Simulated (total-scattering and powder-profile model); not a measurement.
# What X-rays and neutrons weigh differently in Ba₄Sb₂O

Ba₄Sb₂O (space group I4/mmm, No. 139), a = 5.116 Å and c = 17.946 Å. Both functions were computed from this structure, cut at Q = 27 Å⁻¹.

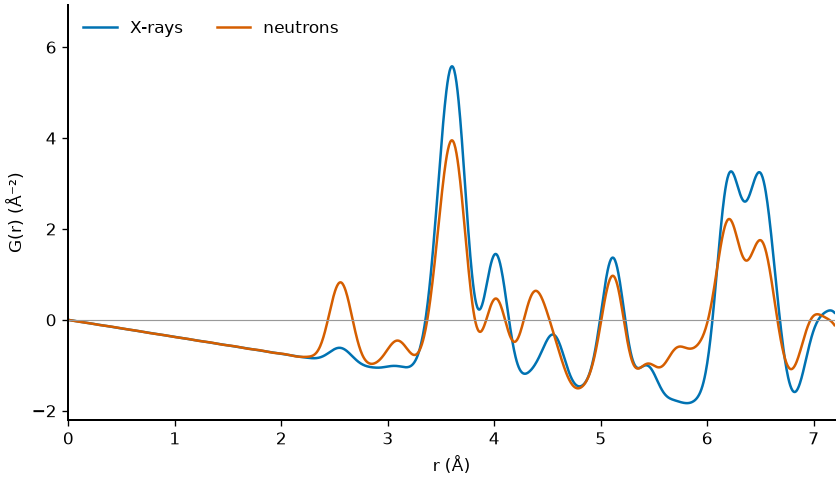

Every pair of atoms contributes at the same distance to both curves, but not with the same weight, since it counts by the product of what both atoms scatter. O–O pairs, nearest at 5.12 Å, have a weight of 0.03 with X-rays and 1.19 with neutrons (1 would be a pair of average scatterers). X-rays weigh atoms by their electrons (Ba 56, Sb 51 and O 8), neutrons by nuclear scattering lengths (Ba 5.1 fm, Sb 5.6 fm and O 5.8 fm).
